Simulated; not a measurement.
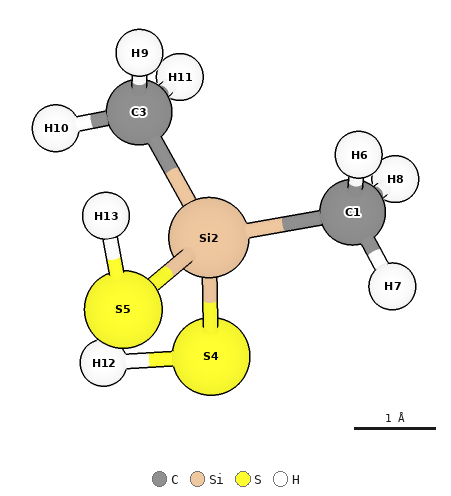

Figure 1. The starting structure (ball-and-stick view, seen at a tilt; atoms are numbered from 1 in the order of the input). Bond lengths as drawn: C–H 1.09 Å, C–Si 1.86 Å, H–S 1.34 Å and S–Si 2.14 to 2.15 Å.

## Molecular dynamics of C2H8S2Si (part 1 of 2)

System: C2H8S2Si.
Method: UKS revPBE/6-31G*.

The geometry comes from this level: PBE0-D4/def2-TZVP. Figures and captions count atoms from 1; the log counts them from 0 in places.

Input file:
```yaml
crystal:
  periodic: [false, false, false]
  atoms:
    - {symbol: C, position_ang: [-1.585936, 0.816334, -0.015823]}
    - {symbol: Si, position_ang: [0.079704, 0.065404, -0.374935]}
    - {symbol: C, position_ang: [0.656729, -1.024358, 1.023037]}
    - {symbol: S, position_ang: [-0.169298, -1.019746, -2.202843]}
    - {symbol: S, position_ang: [1.571099, 1.556639, -0.785182]}
    - {symbol: H, position_ang: [-1.534147, 1.433454, 0.884818]}
    - {symbol: H, position_ang: [-1.910248, 1.451062, -0.842431]}
    - {symbol: H, position_ang: [-2.337204, 0.038310, 0.144212]}
    - {symbol: H, position_ang: [0.772430, -0.444777, 1.943459]}
    - {symbol: H, position_ang: [1.617887, -1.485572, 0.788775]}
    - {symbol: H, position_ang: [-0.073164, -1.816887, 1.206431]}
    - {symbol: H, position_ang: [1.111754, -1.420066, -2.265431]}
    - {symbol: H, position_ang: [1.820694, 1.815303, 0.510811]}
basis:
  gaussian: {orbitals: "6-31G*"}
magnetization: {spin_polarized: true, initial_magnetization: 0}
hamiltonian: {xc: {name: revPBE}}
md: {timestep: 1 fs, n_steps: 30, ensemble: nvt_langevin, temperature: 1500, initial_velocities: maxwell_boltzmann, friction: 0.01, seed: 652}
```

Hardware: 4 threads of AMD EPYC, 15 GiB of memory available, shared host.

Launched with:
```bash
dft run in.yaml --threads 4 --pin off --events-out ev --progress --plain --max-ram 10444MiB
```

What the program printed:
```
Functional definition: revPBE
  name "revPBE"
  cite "Zhang & Yang, Phys. Rev. Lett. 80, 890 (1998) doi:10.1103/PhysRevLett.80.890"
  cite "Perdew, Burke & Ernzerhof, Phys. Rev. Lett. 77, 3865 (1996) doi:10.1103/PhysRevLett.77.3865"
  parameter kappa = 1.245
  parameter beta = 0.06672455060314922
  exchange = pbe_x(kappa = kappa, mu = beta*pi^2/3)
  correlation = pbe_c(beta = beta)
1320 factors; their error is unknown
mean field evaluation 1: about -31737.0786 eV, gradient 4.7e1 eV
mean field evaluation 2: about -31726.3324 eV, gradient 6.1e1 eV
mean field evaluation 4: about -31747.3765 eV, gradient 3.3e0 eV
mean field evaluation 8: about -31747.4440 eV, gradient 5.4e-2 eV
mean field evaluation 16: about -31747.3507 eV, gradient 1.4e-4 eV
mean field -31747.35072870 eV, -1166.6936201525 hartree, gradient 2.2e-5 eV, S^2 0.000000; 0 other end points of the search recorded, 0 dependent functions left out
the calculation of the forces begins
reference -31747.35076937 eV, -1166.6936216473 hartree; 33, 33 occupied and 70, 70 virtual orbitals, 1320 factors
md step     0: t =     0.00 fs  T =  1384.6 K  F+E_penalty+E_count = -31747.35072870 eV  E_kin = 2.326680 eV  (30 SCF iters)
these checks for a lower state are left out or cut short: starts, cluster_reference, orbital_swaps, neighbouring_geometries, increment
1320 factors; their error is unknown
mean field -31747.19917538 eV, -1166.6880506707 hartree, gradient 2.6e-5 eV, S^2 0.000000; 0 other end points of the search recorded, 0 dependent functions left out
the calculation of the forces begins
reference -31747.19921630 eV, -1166.6880521744 hartree; 33, 33 occupied and 70, 70 virtual orbitals, 1320 factors
md step     1: t =     1.00 fs  T =  1168.3 K  F+E_penalty+E_count = -31747.19917538 eV  E_kin = 1.963253 eV  (28 SCF iters)
[... from here on the SCF iterations and repeated set-up lines of each step are left out, up to the last step ...]
md step     2: t =     2.00 fs  T =  1014.7 K  F+E_penalty+E_count = -31746.88148318 eV  E_kin = 1.705023 eV  (30 SCF iters)
md step     3: t =     3.00 fs  T =   837.3 K  F+E_penalty+E_count = -31746.65307687 eV  E_kin = 1.407012 eV  (30 SCF iters)
md step     4: t =     4.00 fs  T =   737.2 K  F+E_penalty+E_count = -31746.54079304 eV  E_kin = 1.238784 eV  (29 SCF iters)
md step     5: t =     5.00 fs  T =   813.4 K  F+E_penalty+E_count = -31746.51820508 eV  E_kin = 1.366874 eV  (30 SCF iters)
md step     6: t =     6.00 fs  T =   851.0 K  F+E_penalty+E_count = -31746.55889945 eV  E_kin = 1.430048 eV  (30 SCF iters)
md step     7: t =     7.00 fs  T =   785.7 K  F+E_penalty+E_count = -31746.59363583 eV  E_kin = 1.320335 eV  (30 SCF iters)
md step     8: t =     8.00 fs  T =   814.2 K  F+E_penalty+E_count = -31746.52066828 eV  E_kin = 1.368156 eV  (30 SCF iters)
md step     9: t =     9.00 fs  T =   700.8 K  F+E_penalty+E_count = -31746.34006870 eV  E_kin = 1.177589 eV  (30 SCF iters)
md step    10: t =    10.00 fs  T =   644.5 K  F+E_penalty+E_count = -31746.25276428 eV  E_kin = 1.083062 eV  (30 SCF iters)
md step    11: t =    11.00 fs  T =   806.8 K  F+E_penalty+E_count = -31746.37370901 eV  E_kin = 1.355737 eV  (30 SCF iters)
md step    12: t =    12.00 fs  T =   960.8 K  F+E_penalty+E_count = -31746.51571560 eV  E_kin = 1.614473 eV  (30 SCF iters)
md step    13: t =    13.00 fs  T =   969.1 K  F+E_penalty+E_count = -31746.48163885 eV  E_kin = 1.628398 eV  (30 SCF iters)
md step    14: t =    14.00 fs  T =   790.6 K  F+E_penalty+E_count = -31746.28507002 eV  E_kin = 1.328507 eV  (30 SCF iters)
md step    15: t =    15.00 fs  T =   758.1 K  F+E_penalty+E_count = -31746.08394710 eV  E_kin = 1.273905 eV  (30 SCF iters)
md step    16: t =    16.00 fs  T =   679.7 K  F+E_penalty+E_count = -31745.98494211 eV  E_kin = 1.142125 eV  (31 SCF iters)
md step    17: t =    17.00 fs  T =   721.5 K  F+E_penalty+E_count = -31746.06745609 eV  E_kin = 1.212388 eV  (30 SCF iters)
md step    18: t =    18.00 fs  T =   931.5 K  F+E_penalty+E_count = -31746.27704784 eV  E_kin = 1.565229 eV  (30 SCF iters)
md step    19: t =    19.00 fs  T =  1017.6 K  F+E_penalty+E_count = -31746.46187323 eV  E_kin = 1.709912 eV  (30 SCF iters)
md step    20: t =    20.00 fs  T =  1199.0 K  F+E_penalty+E_count = -31746.56447956 eV  E_kin = 2.014730 eV  (31 SCF iters)
md step    21: t =    21.00 fs  T =  1279.1 K  F+E_penalty+E_count = -31746.50367368 eV  E_kin = 2.149452 eV  (30 SCF iters)
md step    22: t =    22.00 fs  T =  1139.7 K  F+E_penalty+E_count = -31746.23612639 eV  E_kin = 1.915132 eV  (30 SCF iters)
md step    23: t =    23.00 fs  T =  1063.0 K  F+E_penalty+E_count = -31746.08147317 eV  E_kin = 1.786305 eV  (30 SCF iters)
md step    24: t =    24.00 fs  T =  1041.9 K  F+E_penalty+E_count = -31746.20921647 eV  E_kin = 1.750800 eV  (30 SCF iters)
md step    25: t =    25.00 fs  T =  1098.2 K  F+E_penalty+E_count = -31746.26755895 eV  E_kin = 1.845382 eV  (31 SCF iters)
md step    26: t =    26.00 fs  T =  1003.4 K  F+E_penalty+E_count = -31746.08796746 eV  E_kin = 1.686130 eV  (30 SCF iters)
md step    27: t =    27.00 fs  T =   855.0 K  F+E_penalty+E_count = -31745.82432339 eV  E_kin = 1.436740 eV  (31 SCF iters)
md step    28: t =    28.00 fs  T =   675.5 K  F+E_penalty+E_count = -31745.65549330 eV  E_kin = 1.135157 eV  (31 SCF iters)
md step    29: t =    29.00 fs  T =   601.8 K  F+E_penalty+E_count = -31745.57359401 eV  E_kin = 1.011201 eV  (31 SCF iters)
these checks for a lower state are left out or cut short: starts, cluster_reference, orbital_swaps, neighbouring_geometries, increment
1320 factors; their error is unknown
mean field -31745.57224217 eV, -1166.6282619781 hartree, gradient 2.4e-5 eV, S^2 0.000000; 0 other end points of the search recorded, 0 dependent functions left out
the calculation of the forces begins
reference -31745.57228477 eV, -1166.6282635437 hartree; 33, 33 occupied and 70, 70 virtual orbitals, 1320 factors
1320 factors; their error is unknown
mean field evaluation 256: about -31745.6683 eV, gradient 3.3e-1 eV
mean field -31745.57224217 eV, -1166.6282619781 hartree, gradient 2.3e-5 eV, S^2 0.000000; 1 other end points of the search recorded, 0 dependent functions left out
the calculation of the forces begins
reference -31745.57228477 eV, -1166.6282635437 hartree; 33, 33 occupied and 70, 70 virtual orbitals, 1320 factors
md step    30: t =    30.00 fs  T =   595.9 K  F+E_penalty+E_count = -31745.57224217 eV  E_kin = 1.001305 eV  (33 SCF iters)
```

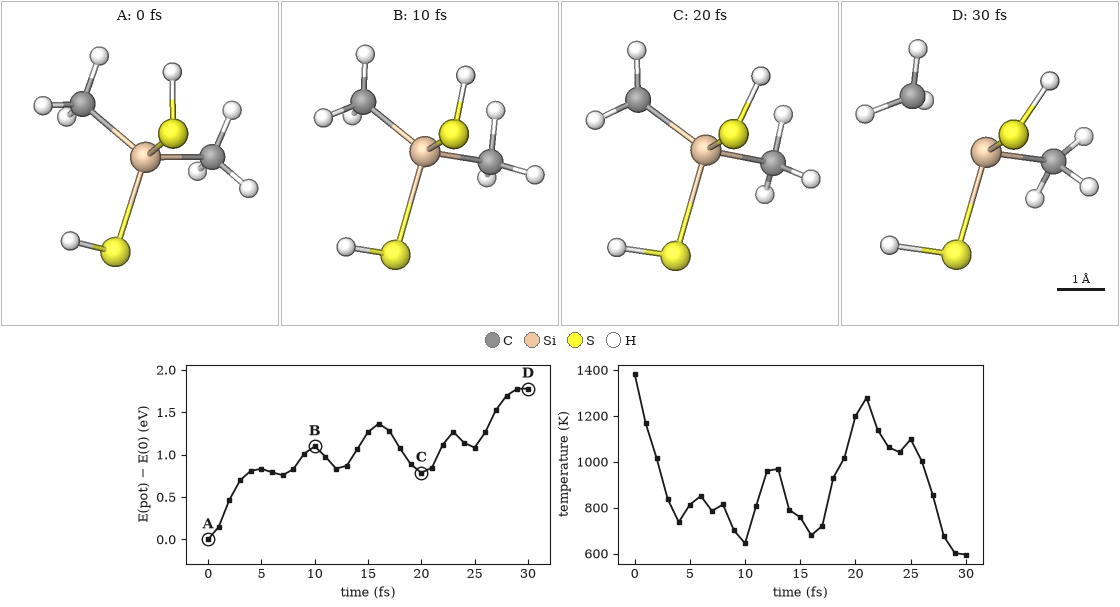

Figure 2. Frames of the molecular dynamics (ball-and-stick, seen at a tilt) above the curves, on which the letters mark them. The trajectory kept here has 31 frames over 30 fs. The temperature starts at 1385 K, ranges from 596 to 1385 K and averages 916 K over the second half. The potential energy ends 1.778 eV above its first value. After an unweighted best fit of the last frame on the first, the root-mean-square displacement is 0.52 Å, and H13 has moved furthest (0.89 Å).

```
Total energy: -31745.57228477 eV, -1166.6282635437 hartree
Atom 0 at    -1.851892     0.604021     0.001703 Å, force     1.820960     1.506877    -2.524610 eV/Å
Atom 1 at     0.096884     0.059070    -0.341509 Å, force    -0.938257    -1.667562     1.506561 eV/Å
Atom 2 at     0.650571    -1.430916     1.102872 Å, force    -2.041107     0.820905    -1.575550 eV/Å
Atom 3 at    -0.205582    -0.893415    -2.408802 Å, force     2.524665    -1.293703     0.900768 eV/Å
Atom 4 at     1.586288     1.611951    -0.781246 Å, force    -0.005112     0.430093     0.175719 eV/Å
Atom 5 at    -2.548075     0.966255     0.742762 Å, force     0.509687     0.017515     1.550947 eV/Å
Atom 6 at    -1.897928     1.452237    -0.758972 Å, force    -0.004148    -0.499014     0.392546 eV/Å
Atom 7 at    -2.366308    -0.173876    -0.517728 Å, force    -0.627352    -1.213578    -0.511293 eV/Å
Atom 8 at     1.212216    -0.952830     1.904620 Å, force     0.099636     0.114374     0.347543 eV/Å
Atom 9 at     1.202739    -2.302002     0.686087 Å, force    -0.193531     0.418247     0.017426 eV/Å
Atom 10 at    -0.409899    -1.749144     1.440460 Å, force     1.531589     0.264050    -0.199102 eV/Å
Atom 11 at     1.066831    -1.816725    -2.424662 Å, force    -2.399661     1.842406     0.166506 eV/Å
Atom 12 at     1.591733     2.536543     0.262256 Å, force    -0.277367    -0.740610    -0.247462 eV/Å
Dipole moment:    -0.071604    -0.018417     0.512244 e Å
```

Trajectory as extended XYZ (Å, eV, eV/Å), 31 frames, from step=0 to step=30:
```
13
Properties=species:S:1:pos:R:3:forces:R:3 step=0 time_fs=0.0 energy=-31747.35073 temperature=1384.6
C    -1.5859    0.8163   -0.0158   -0.1423   0.0639   0.0364
Si    0.0797    0.0654   -0.3749   -0.0607   0.0154  -0.1037
C     0.6567   -1.0244    1.0230    0.0703  -0.0909   0.1220
S    -0.1693   -1.0197   -2.2028   -0.4327  -0.1825  -0.4351
S     1.5711    1.5566   -0.7852    0.3216   0.3323  -0.4635
H    -1.5341    1.4335    0.8848   -0.0261   0.2201   0.3131
H    -1.9102    1.4511   -0.8424   -0.1459   0.2305  -0.2652
H    -2.3372    0.0383    0.1442   -0.2863  -0.2436   0.0668
H     0.7724   -0.4448    1.9435    0.0472   0.1648   0.3499
H     1.6179   -1.4856    0.7888    0.3402  -0.1914  -0.0378
H    -0.0732   -1.8169    1.2064   -0.2353  -0.2816   0.0908
H     1.1118   -1.4201   -2.2654    0.4033  -0.1821  -0.0953
H     1.8207    1.8153    0.5108    0.1466   0.1451   0.4215
13
Properties=species:S:1:pos:R:3:forces:R:3 step=1 time_fs=1.0 energy=-31747.19918 temperature=1168.3
C    -1.5758    0.8088   -0.0312   -1.3330  -1.3468   0.8389
Si    0.0787    0.0651   -0.3587    0.1968   0.0026  -0.7348
C     0.6508   -1.0318    1.0214    0.8617   1.6487   0.9661
S    -0.1727   -1.0166   -2.2105    0.6991  -0.4496  -0.2786
S     1.5733    1.5606   -0.7863    0.3754   0.4241   0.5197
H    -1.5436    1.3697    0.8870    0.1539   0.6004   0.9041
H    -1.9245    1.4860   -0.7800   -0.3266   0.6169  -1.0078
H    -2.3796    0.0241    0.1606    0.7076   0.5390  -0.3788
H     0.8452   -0.4462    1.9681   -0.3611  -0.4152  -0.5235
H     1.5907   -1.4853    0.7709    0.8984  -0.5340  -0.3060
H    -0.0634   -1.7914    1.1832   -1.1729  -1.2543   0.5044
H     1.1471   -1.4555   -2.2857   -0.6950   0.1994  -0.0080
H     1.8023    1.8522    0.5480   -0.0041  -0.0313  -0.4957
13
Properties=species:S:1:pos:R:3:forces:R:3 step=2 time_fs=2.0 energy=-31746.88148 temperature=1014.7
C    -1.5672    0.8013   -0.0455   -2.2979  -1.9007   1.5820
Si    0.0774    0.0641   -0.3432    0.4575   0.0184  -1.2958
C     0.6447   -1.0378    1.0215    1.7274   2.4759   1.4650
S    -0.1762   -1.0135   -2.2178    1.4330  -0.6293  -0.1297
S     1.5752    1.5642   -0.7859    0.3546   0.4799   1.1954
H    -1.5541    1.3148    0.8995    0.2970   0.6548   1.0462
H    -1.9346    1.5243   -0.7263   -0.3947   0.8050  -1.3496
H    -2.4199    0.0156    0.1720    1.3909   0.9822  -0.7452
H     0.9170   -0.4544    1.9853   -0.7911  -0.7765  -1.0553
H     1.5759   -1.4902    0.7493    0.9519  -0.6505  -0.4431
H    -0.0676   -1.7799    1.1613   -1.6587  -1.7614   0.7832
H     1.1745   -1.4867   -2.3026   -1.3919   0.4726   0.0578
H     1.7854    1.8841    0.5794   -0.0779  -0.1705  -1.1109
13
Properties=species:S:1:pos:R:3:forces:R:3 step=3 time_fs=3.0 energy=-31746.65308 temperature=837.3
C    -1.5607    0.7909   -0.0580   -3.2486  -1.3097   2.1424
Si    0.0753    0.0622   -0.3285    0.7262   0.0470  -1.8106
C     0.6387   -1.0418    1.0226    2.2376   2.0485   1.7102
S    -0.1790   -1.0114   -2.2262    1.8561  -0.7229   0.0332
S     1.5766    1.5669   -0.7851    0.2668   0.4669   1.5260
H    -1.5667    1.2702    0.9238    0.4114   0.4231   0.6181
H    -1.9425    1.5678   -0.6892   -0.1655   0.4612  -1.1096
H    -2.4554    0.0188    0.1719    1.7709   1.1032  -0.9790
H     0.9813   -0.4744    1.9951   -1.1538  -0.9235  -1.3030
H     1.5726   -1.5016    0.7222    0.4946  -0.5331  -0.4018
H    -0.0913   -1.7830    1.1432   -1.3346  -1.4739   0.8533
H     1.1913   -1.5131   -2.3170   -1.7787   0.6484   0.0993
H     1.7673    1.9070    0.5956   -0.0824  -0.2353  -1.3785
13
Properties=species:S:1:pos:R:3:forces:R:3 step=4 time_fs=4.0 energy=-31746.54079 temperature=737.2
C    -1.5588    0.7790   -0.0666   -3.9475  -0.1886   2.4660
Si    0.0723    0.0595   -0.3148    0.9430   0.1118  -2.2753
C     0.6328   -1.0443    1.0247    2.2847   1.0789   1.8623
S    -0.1817   -1.0100   -2.2365    2.0006  -0.7281   0.2187
S     1.5782    1.5694   -0.7849    0.1336   0.3801   1.5980
H    -1.5768    1.2329    0.9526    0.4882   0.1650   0.0356
H    -1.9469    1.6123   -0.6632    0.1910  -0.1732  -0.6584
H    -2.4769    0.0323    0.1600    1.8444   0.9877  -1.0738
H     1.0279   -0.4994    2.0031   -1.3892  -0.9583  -1.4426
H     1.5699   -1.5155    0.6924   -0.0266  -0.3662  -0.2590
H    -0.1268   -1.7921    1.1363   -0.5865  -0.8011   0.7995
H     1.1905   -1.5349   -2.3277   -1.8875   0.7279   0.1115
H     1.7504    1.9234    0.5954   -0.0482  -0.2358  -1.3826
13
Properties=species:S:1:pos:R:3:forces:R:3 step=5 time_fs=5.0 energy=-31746.51821 temperature=813.4
C    -1.5616    0.7667   -0.0728   -4.1339   1.0139   2.6405
Si    0.0690    0.0578   -0.3007    1.0579   0.1923  -2.7304
C     0.6270   -1.0453    1.0279    2.0514  -0.0234   1.8701
S    -0.1839   -1.0083   -2.2479    1.8580  -0.6255   0.4383
S     1.5793    1.5722   -0.7849   -0.0195   0.2447   1.4603
H    -1.5791    1.1973    0.9802    0.5100   0.0087  -0.4557
H    -1.9463    1.6538   -0.6429    0.4910  -0.8013  -0.2542
H    -2.4795    0.0541    0.1429    1.5743   0.6572  -1.0781
H     1.0589   -0.5271    2.0045   -1.4847  -0.8933  -1.4232
H     1.5629   -1.5296    0.6598   -0.4558  -0.2090  -0.0728
H    -0.1661   -1.8042    1.1384    0.2380  -0.0746   0.6926
H     1.1673   -1.5508   -2.3319   -1.7008   0.6925   0.0865
H     1.7302    1.9405    0.5810    0.0141  -0.1822  -1.1737
13
Properties=species:S:1:pos:R:3:forces:R:3 step=6 time_fs=6.0 energy=-31746.55890 temperature=851.0
C    -1.5700    0.7546   -0.0777   -3.5591   2.1108   2.6034
Si    0.0662    0.0562   -0.2861    1.0486   0.2800  -3.1689
C     0.6222   -1.0461    1.0331    1.7453  -0.9719   1.6038
S    -0.1855   -1.0061   -2.2593    1.3813  -0.3913   0.6600
S     1.5812    1.5750   -0.7847   -0.1926   0.0533   1.1442
H    -1.5733    1.1578    1.0003    0.4519   0.0037  -0.7227
H    -1.9402    1.6837   -0.6293    0.6633  -1.2126   0.0224
H    -2.4698    0.0846    0.1182    0.8698   0.0286  -0.9723
H     1.0780   -0.5579    1.9933   -1.4249  -0.7084  -1.1268
H     1.5484   -1.5476    0.6306   -0.6991  -0.0762   0.0770
H    -0.1967   -1.8161    1.1434    0.7972   0.4378   0.6158
H     1.1234   -1.5605   -2.3358   -1.1792   0.5123   0.0415
H     1.7060    1.9565    0.5571    0.0975  -0.0661  -0.7773
13
Properties=species:S:1:pos:R:3:forces:R:3 step=7 time_fs=7.0 energy=-31746.59364 temperature=785.7
C    -1.5834    0.7434   -0.0815   -2.1035   3.0342   2.4166
Si    0.0646    0.0533   -0.2727    0.8826   0.3995  -3.5581
C     0.6182   -1.0488    1.0392    1.4753  -1.6670   1.0867
S    -0.1874   -1.0038   -2.2701    0.5488   0.0069   0.8692
S     1.5838    1.5782   -0.7839   -0.3670  -0.2164   0.5982
H    -1.5570    1.1188    1.0088    0.3087   0.0833  -0.7559
H    -1.9286    1.6970   -0.6166    0.6756  -1.2947   0.1057
H    -2.4543    0.1157    0.0902   -0.3123  -0.8880  -0.7587
H     1.0836   -0.5905    1.9751   -1.1852  -0.4207  -0.5911
H     1.5277   -1.5697    0.6066   -0.7789   0.0394   0.1869
H    -0.2107   -1.8236    1.1512    0.9735   0.6470   0.5765
H     1.0660   -1.5672   -2.3395   -0.2991   0.1503  -0.0221
H     1.6883    1.9690    0.5254    0.1815   0.1263  -0.1539
13
Properties=species:S:1:pos:R:3:forces:R:3 step=8 time_fs=8.0 energy=-31746.52067 temperature=814.2
C    -1.5989    0.7339   -0.0844   -0.1059   3.7099   2.2266
Si    0.0649    0.0504   -0.2610    0.6129   0.5099  -3.8819
C     0.6164   -1.0542    1.0441    1.0979  -2.1149   0.2621
S    -0.1886   -1.0010   -2.2798   -0.7094   0.6448   1.0684
S     1.5857    1.5827   -0.7822   -0.5193  -0.5235  -0.0682
H    -1.5315    1.0818    1.0093    0.0979   0.1864  -0.6474
H    -1.9110    1.6961   -0.6013    0.5637  -1.0544   0.0154
H    -2.4437    0.1428    0.0621   -1.7421  -1.9197  -0.5003
H     1.0801   -0.6293    1.9498   -0.7130   0.0415   0.2921
H     1.5016   -1.5925    0.5874   -0.6810   0.0661   0.2110
H    -0.2124   -1.8195    1.1627    0.8290   0.5568   0.5523
H     1.0020   -1.5705   -2.3376    1.0139  -0.4696  -0.1098
H     1.6745    1.9796    0.4946    0.2555   0.3666   0.5797
13
Properties=species:S:1:pos:R:3:forces:R:3 step=9 time_fs=9.0 energy=-31746.34007 temperature=700.8
C    -1.6152    0.7269   -0.0852    1.5776   3.5365   2.2691
Si    0.0658    0.0481   -0.2508    0.2956   0.5932  -4.1336
C     0.6165   -1.0613    1.0470    0.5893  -2.3211  -0.7783
S    -0.1894   -0.9972   -2.2888   -2.1168   1.4349   1.2273
S     1.5866    1.5870   -0.7804   -0.6251  -0.7705  -0.5767
H    -1.5067    1.0464    1.0061   -0.1407   0.2796  -0.4474
H    -1.8879    1.6793   -0.5808    0.3284  -0.3471  -0.3088
H    -2.4509    0.1590    0.0316   -2.6671  -2.5531  -0.3379
H     1.0726   -0.6667    1.9225   -0.0405   0.5930   1.4177
H     1.4667   -1.6151    0.5675   -0.3923  -0.0049   0.1640
H    -0.2043   -1.8072    1.1775    0.4210   0.2482   0.5499
H     0.9436   -1.5768   -2.3327    2.4739  -1.2493  -0.1816
H     1.6641    1.9957    0.4720    0.2967   0.5607   1.1363
```

Time and hardware: the run behind this (13 atoms in its input) took 29 s of wall time on 4 threads of AMD EPYC 9R45. The machine was shared, so the time is rough. The program was a development build.
